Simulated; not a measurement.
# Counting the atoms in a cell of RbCl

RbCl, cubic, space group Pm3̄m (No. 221), with a = 3.785 Å. Cell and atoms were relaxed with LDA.

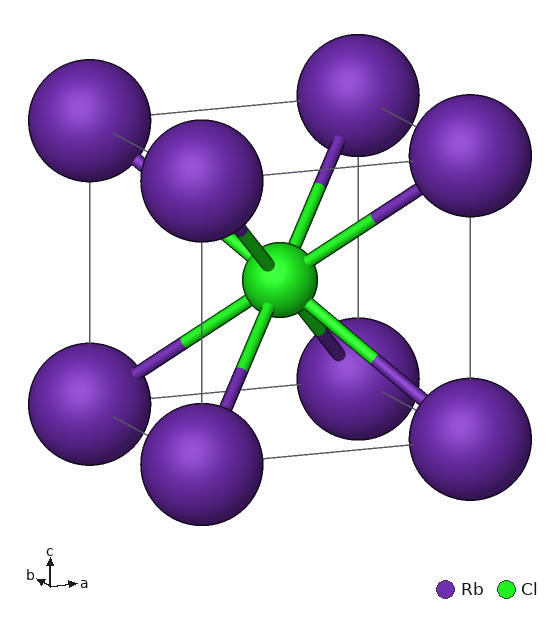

The picture shows more atoms than one cell owns: a corner is shared by eight cells, an edge by four and a face by two. That gives:

| element | place | drawn | share of each | atoms |
| --- | --- | --- | --- | --- |
| Rb | at a corner | 8 | 1/8 | 1 |
| Cl | inside | 1 | 1 | 1 |

So the cell holds 1 Rb and 1 Cl, which is one formula unit of RbCl.

Its volume is 54.22 Å³ and the atoms in it weigh 120.92 u, so the density is 120.92 × 1.6605 / 54.22 = 3.70 g/cm³.

RbCl normally takes another structure (Fm3̄m).

Cost of the run (cell relaxation, LDA, RbCl, 2 atoms, k-mesh 6×6×6, cutoff 420 eV): 1.9 s of wall time on 4 threads of Arm Neoverse V1, shared host.
